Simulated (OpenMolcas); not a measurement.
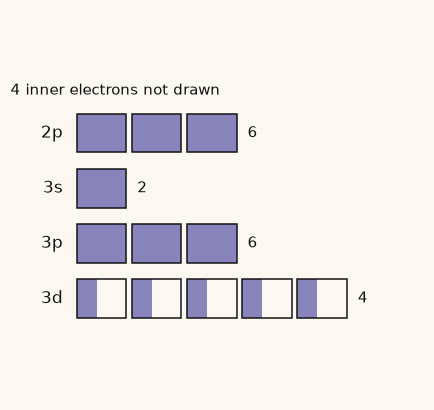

Figure 1. The outer shells of the leading configuration of the lowest level: a box for each of the 2l + 1 orbitals, shaded by the share of the shell that is filled, with the electron count at the right.

**Multiconfigurational calculation: Mn³⁺ (part 1 of 2)**

Mn³⁺, among 8 point charges of −1.6 e at 1.84 Å, cube (Oh), whose field is part of the energies. Computed at this level: state-averaged CASSCF, active space 4 electrons in the shell 3d, basis ANO-RCC-VDZP, DKH2 scalar Hamiltonian, spin-orbit coupling by RASSI with atomic mean-field integrals (OpenMolcas).

### Key numbers

| quantity | value |
| --- | --- |
| outcome | converged |
| energy of the lowest spin-free term | −1166.45757 hartree |
| energy of the lowest spin-orbit level | −1166.45884 hartree |
| largest spread among components of a term | 0.0 cm⁻¹ |
| hardware | 1 thread of Arm Neoverse V1, 24 GiB of memory available, shared host |
| wall time | 26 s |

### Notes

Without dynamic correlation the splittings between terms come out too large, often by 20 to 50 %. Caveats: point charges lack covalency, field too small at true ligand charges; small active space favours high spin, ground spin may be wrong.

### Input file
```
&GATEWAY
Coord
1

Mn 0.0 0.0 0.0
Basis=ANO-RCC-VDZP
Group=XYZ
NoMove
AngMom=0.0 0.0 0.0
AMFI
XField
4 Angstrom 0
1.062324 1.062324 1.062324 -1.600000
1.062324 1.062324 -1.062324 -1.600000
1.062324 -1.062324 1.062324 -1.600000
1.062324 -1.062324 -1.062324 -1.600000
&SEWARD
&RASSCF
FileOrb=start.orb
Symmetry=1
Spin=5
nActEl=4 0 0
Inactive=3 6
Ras2=5 0
CIRoot=5 5 1
SDav=5
CIMx=300
Iter=120 100
PrWF=0.3
OrbListing=Nothing
MaxOrb=0
>>> COPY $Project.JobIph JOB001
&RASSCF
FileOrb=start.orb
Symmetry=1
Spin=3
nActEl=4 0 0
Inactive=3 6
Ras2=5 0
CIRoot=45 45 1
SDav=45
CIMx=300
Iter=120 100
PrWF=0.3
OrbListing=Nothing
MaxOrb=0
>>> COPY $Project.JobIph JOB002
&RASSCF
FileOrb=start.orb
Symmetry=1
Spin=1
nActEl=4 0 0
Inactive=3 6
Ras2=5 0
CIRoot=50 50 1
SDav=50
CIMx=300
Iter=120 100
PrWF=0.3
OrbListing=Nothing
MaxOrb=0
>>> COPY $Project.JobIph JOB003
&RASSI
NrOfJobIphs=3 5 45 50
1 2 3 4 5
1 2 3 4 5 6 7 8 9 10 11 12 13 14 15 16 17 18 19 20 21 22 23 24 25 26 27
28 29 30 31 32 33 34 35 36 37 38 39 40 41 42 43 44 45
1 2 3 4 5 6 7 8 9 10 11 12 13 14 15 16 17 18 19 20 21 22 23 24 25 26 27
28 29 30 31 32 33 34 35 36 37 38 39 40 41 42 43 44 45 46 47 48 49 50
IphNames
JOB001
JOB002
JOB003
EJob
SpinOrbit
DIPRint=1.0
SOCoupling=1000.0
Subsets=2
Property=9
'ANGMOM' 1 'ANGMOM' 2 'ANGMOM' 3 'MLTPL  1' 1 'MLTPL  1' 2 'MLTPL  1' 3
'AMFI' 1 'AMFI' 2 'AMFI' 3
SOProperty=3
'ANGMOM' 1 'ANGMOM' 2 'ANGMOM' 3
```

The file start.orb holds starting orbitals from an earlier step. A driver script formed the levels outside the program, from RASSI's spin-orbit matrix and the active-space energies, averaged over the components of each term or state.

Command:
```bash
OMP_NUM_THREADS=1 MOLCAS_MEM=1689 MOLCAS_PROJECT=a pymolcas a.inp > a.log  # once for each step of the input, in one work folder
```

### The program's output (extracts)
```
--- SEWARD ---
Basis set label: MN.ANO-RCC...5S4P2D1F.

      Electronic valence basis set:
      ------------------
      Associated Effective Charge  25.000000 au
      Associated Actual Charge     25.000000 au
      Nuclear Model: Point charge

      Shell  nPrim  nBasis  Cartesian Spherical Contaminant
         s      21       5        X
         p      15       4        X
         d      10       2                 X
         f       6       1                 X
                  Relativistic Douglas-Kroll-Hess integrals:
                    - DKH order of Hamiltonian: 2
                    - DKH order of Properties : 0
                  Atomic mean-field integrals
--- RASSCF ---
Wave function specifications:
      -----------------------------

      Number of closed shell electrons          18
      Number of electrons in active shells       4
      Max number of holes in RAS1 space          0
      Max nr of electrons in RAS3 space          0
      Number of inactive orbitals                9
      Number of active orbitals                  5
      Number of secondary orbitals              20
      Spin quantum number                      2.0
      State symmetry                             1
Orbital specifications:
      -----------------------

      Symmetry species                           1   2
                                                ag  au
      Frozen orbitals                            0   0
      Inactive orbitals                          3   6
      Active orbitals                            5   0
      RAS1 orbitals                              0   0
      RAS2 orbitals                              5   0
      RAS3 orbitals                              0   0
      Secondary orbitals                         7  13
      Deleted orbitals                           0   0
      Number of basis functions                 15  19
      Number of CSFs                             5
      Number of root(s) required                 5
      Iter CI   SX   CI       RASSCF       Energy    max ROT     max BLB   max BLB  Level Ln srch  Step   QN
          iter iter root      energy       change     param      element    value   shift minimum  type update
 Nr of preliminary CI iterations:   1
      Total energies have been shifted. Add                -1000.00 au
        1   1    6    0  -166.28050419    0.00E+00  -1.53E-01*   5  11 2 -3.33E-01*  0.34   0.00    SX    NO
        2   1    5    0  -166.43856181   -1.58E-01*  2.78E-02    6  12 2  1.80E-01*  0.58   0.00    SX    NO
        3   1    5    0  -166.44963673   -1.11E-02*  1.11E-02    5  11 2 -1.91E-02*  0.52   0.00    SX    NO
        4   1    5    0  -166.45031507   -6.78E-04*  2.00E-03    6  12 2  1.19E-02*  0.53   0.00    SX    NO
        5   1    4    0  -166.45036534   -5.03E-05* -6.67E-04    5  11 2 -1.43E-03*  0.53   0.84    QN   YES
        6   1    4    0  -166.45036911   -3.77E-06* -1.56E-04    4  11 1  1.87E-04*  0.53   1.12    QN   YES
        7   1    3    0  -166.45036922   -1.15E-07* -1.54E-05    5  11 2  4.23E-05   0.53   1.10    QN   YES
        8   1    3    0  -166.45036923   -2.00E-09   2.06E-06    6   9 2 -3.64E-06   0.53   1.05    QN   YES
      Convergence after  8 iterations
        9   1    3    0  -166.45036923   -1.93E-11   2.06E-06    5  11 2 -9.37E-07   0.53   1.05    QN   YES
      Natural orbitals and occupation numbers for root  1
      sym 1:   1.000000   0.000000   1.000000   1.000000   1.000000
      Natural orbitals and occupation numbers for root  2
      sym 1:   1.000000   1.000000   1.000000   0.000000   1.000000
      Natural orbitals and occupation numbers for root  3
      sym 1:   0.000000   1.000000   1.000000   1.000000   1.000000
::    RASSCF root number  1 Total energy:  -1166.45756725
::    RASSCF root number  2 Total energy:  -1166.45756725
::    RASSCF root number  3 Total energy:  -1166.45756725
::    RASSCF root number  4 Total energy:  -1166.43957219
::    RASSCF root number  5 Total energy:  -1166.43957219
--- RASSCF ---
Wave function specifications:
      -----------------------------

      Number of closed shell electrons          18
      Number of electrons in active shells       4
      Max number of holes in RAS1 space          0
      Max nr of electrons in RAS3 space          0
      Number of inactive orbitals                9
      Number of active orbitals                  5
      Number of secondary orbitals              20
      Spin quantum number                      1.0
      State symmetry                             1
Orbital specifications:
      -----------------------

      Symmetry species                           1   2
                                                ag  au
      Frozen orbitals                            0   0
      Inactive orbitals                          3   6
      Active orbitals                            5   0
      RAS1 orbitals                              0   0
      RAS2 orbitals                              5   0
      RAS3 orbitals                              0   0
      Secondary orbitals                         7  13
      Deleted orbitals                           0   0
      Number of basis functions                 15  19
      Number of CSFs                            45
      Number of root(s) required                45
      Iter CI   SX   CI       RASSCF       Energy    max ROT     max BLB   max BLB  Level Ln srch  Step   QN
          iter iter root      energy       change     param      element    value   shift minimum  type update
 Nr of preliminary CI iterations:   1
      Total energies have been shifted. Add                -1000.00 au
        1   1    3    0  -166.28675343    0.00E+00   1.41E-02    4  11 1 -1.81E-02*  0.53   0.00    SX    NO
        2   1    5    0  -166.28796843   -1.22E-03* -1.43E-03    6  10 2 -1.59E-02*  0.51   0.00    SX    NO
        3   1    4    0  -166.28806218   -9.37E-05* -1.16E-03    8  15 1 -1.46E-03*  0.51   0.00    SX    NO
        4   1    4    0  -166.28806979   -7.62E-06*  1.08E-04    6  10 2 -1.22E-03*  0.51   0.00    SX    NO
        5   1    4    0  -166.28807042   -6.30E-07*  1.09E-04    8  15 1 -1.28E-04*  0.51   1.05    QN   YES
        6   1    3    0  -166.28807048   -5.76E-08*  9.11E-06    8  15 1 -1.04E-05   0.51   1.06    QN   YES
        7   1    3    0  -166.28807048   -2.66E-10   9.02E-07    6  10 2  1.10E-06   0.51   1.06    QN   YES
      Convergence after  7 iterations
        8   1    3    0  -166.28807048   -4.32E-12   9.02E-07    4  11 1  3.16E-07   0.51   1.06    QN   YES
      Natural orbitals and occupation numbers for root  1
      sym 1:   0.146941   0.240798   1.063425   0.812738   1.736098
      Natural orbitals and occupation numbers for root  2
      sym 1:   0.145654   0.757347   1.671496   0.295402   1.130101
      Natural orbitals and occupation numbers for root  3
      sym 1:   0.817790   0.235304   1.743153   0.147388   1.056365
::    RASSCF root number  1 Total energy:  -1166.36342162
::    RASSCF root number  2 Total energy:  -1166.36342162
::    RASSCF root number  3 Total energy:  -1166.36342162
::    RASSCF root number  4 Total energy:  -1166.35441000
::    RASSCF root number  5 Total energy:  -1166.35441000
::    RASSCF root number  6 Total energy:  -1166.35441000
::    RASSCF root number  7 Total energy:  -1166.34743770
::    RASSCF root number  8 Total energy:  -1166.34743770
::    RASSCF root number  9 Total energy:  -1166.34743770
::    RASSCF root number 10 Total energy:  -1166.33832541
::    RASSCF root number 11 Total energy:  -1166.33832541
::    RASSCF root number 12 Total energy:  -1166.33392606
::    RASSCF root number 13 Total energy:  -1166.33392606
::    RASSCF root number 14 Total energy:  -1166.33392606
::    RASSCF root number 15 Total energy:  -1166.33307490
::    RASSCF root number 16 Total energy:  -1166.33307490
::    RASSCF root number 17 Total energy:  -1166.33307490
::    RASSCF root number 18 Total energy:  -1166.32106214
::    RASSCF root number 19 Total energy:  -1166.32106214
::    RASSCF root number 20 Total energy:  -1166.32106214
::    RASSCF root number 21 Total energy:  -1166.32039789
::    RASSCF root number 22 Total energy:  -1166.31877990
::    RASSCF root number 23 Total energy:  -1166.31877990
::    RASSCF root number 24 Total energy:  -1166.31877990
::    RASSCF root number 25 Total energy:  -1166.31449395
::    RASSCF root number 26 Total energy:  -1166.31449395
::    RASSCF root number 27 Total energy:  -1166.30426753
::    RASSCF root number 28 Total energy:  -1166.30037928
::    RASSCF root number 29 Total energy:  -1166.30037928
::    RASSCF root number 30 Total energy:  -1166.30037928
--- RASSCF ---
Wave function specifications:
      -----------------------------

      Number of closed shell electrons          18
      Number of electrons in active shells       4
      Max number of holes in RAS1 space          0
      Max nr of electrons in RAS3 space          0
      Number of inactive orbitals                9
      Number of active orbitals                  5
      Number of secondary orbitals              20
      Spin quantum number                      0.0
      State symmetry                             1
Orbital specifications:
      -----------------------

      Symmetry species                           1   2
                                                ag  au
      Frozen orbitals                            0   0
      Inactive orbitals                          3   6
      Active orbitals                            5   0
      RAS1 orbitals                              0   0
      RAS2 orbitals                              5   0
      RAS3 orbitals                              0   0
      Secondary orbitals                         7  13
      Deleted orbitals                           0   0
      Number of basis functions                 15  19
      Number of CSFs                            50
      Number of root(s) required                50
      Iter CI   SX   CI       RASSCF       Energy    max ROT     max BLB   max BLB  Level Ln srch  Step   QN
          iter iter root      energy       change     param      element    value   shift minimum  type update
 Nr of preliminary CI iterations:   1
      Total energies have been shifted. Add                -1000.00 au
        1   1    3    0  -166.20758129    0.00E+00   6.57E-03    4  11 1 -9.18E-03*  0.51   0.00    SX    NO
        2   1    5    0  -166.20788606   -3.05E-04* -7.27E-04    6  10 2 -8.08E-03*  0.50   0.00    SX    NO
        3   1    4    0  -166.20791004   -2.40E-05*  5.00E-04    4  11 1 -6.98E-04*  0.50   0.00    SX    NO
        4   1    4    0  -166.20791201   -1.97E-06* -5.63E-05    6  10 2 -6.31E-04*  0.50   0.00    SX    NO
        5   1    4    0  -166.20791217   -1.63E-07* -3.78E-05    4  11 1 -5.44E-05   0.50   1.00    QN   YES
        6   1    3    0  -166.20791219   -1.48E-08* -4.24E-06    8  15 1 -4.81E-06   0.50   1.10    QN   YES
        7   1    2    0  -166.20791219   -1.38E-10  -2.24E-07    6   7 2  4.89E-07   0.50   1.01    QN   YES
      Convergence after  7 iterations
        8   1    2    0  -166.20791219   -2.27E-13  -2.24E-07    6  10 2  1.21E-07   0.50   1.01    QN   YES
      Natural orbitals and occupation numbers for root  1
      sym 1:   0.083788   0.083788   1.874318   0.083788   1.874318
      Natural orbitals and occupation numbers for root  2
      sym 1:   0.069927   1.878561   0.054433   0.982716   1.014362
      Natural orbitals and occupation numbers for root  3
      sym 1:   0.054378   0.985271   1.880946   0.067433   1.011972
::    RASSCF root number  1 Total energy:  -1166.32754812
::    RASSCF root number  2 Total energy:  -1166.31404936
::    RASSCF root number  3 Total energy:  -1166.31404936
::    RASSCF root number  4 Total energy:  -1166.31404936
::    RASSCF root number  5 Total energy:  -1166.30090064
::    RASSCF root number  6 Total energy:  -1166.30090064
::    RASSCF root number  7 Total energy:  -1166.30090064
::    RASSCF root number  8 Total energy:  -1166.29289403
::    RASSCF root number  9 Total energy:  -1166.29289403
::    RASSCF root number 10 Total energy:  -1166.28830622
::    RASSCF root number 11 Total energy:  -1166.28493866
::    RASSCF root number 12 Total energy:  -1166.28493866
::    RASSCF root number 13 Total energy:  -1166.28493866
::    RASSCF root number 14 Total energy:  -1166.28480907
::    RASSCF root number 15 Total energy:  -1166.28249874
::    RASSCF root number 16 Total energy:  -1166.28249874
::    RASSCF root number 17 Total energy:  -1166.28249874
::    RASSCF root number 18 Total energy:  -1166.27321865
::    RASSCF root number 19 Total energy:  -1166.27321865
::    RASSCF root number 20 Total energy:  -1166.26545999
::    RASSCF root number 21 Total energy:  -1166.26545999
::    RASSCF root number 22 Total energy:  -1166.26545999
::    RASSCF root number 23 Total energy:  -1166.25016710
::    RASSCF root number 24 Total energy:  -1166.25016710
::    RASSCF root number 25 Total energy:  -1166.25016710
::    RASSCF root number 26 Total energy:  -1166.24822554
::    RASSCF root number 27 Total energy:  -1166.22808965
::    RASSCF root number 28 Total energy:  -1166.22808965
::    RASSCF root number 29 Total energy:  -1166.21227777
::    RASSCF root number 30 Total energy:  -1166.20702209
```

(Continued in part 2.)
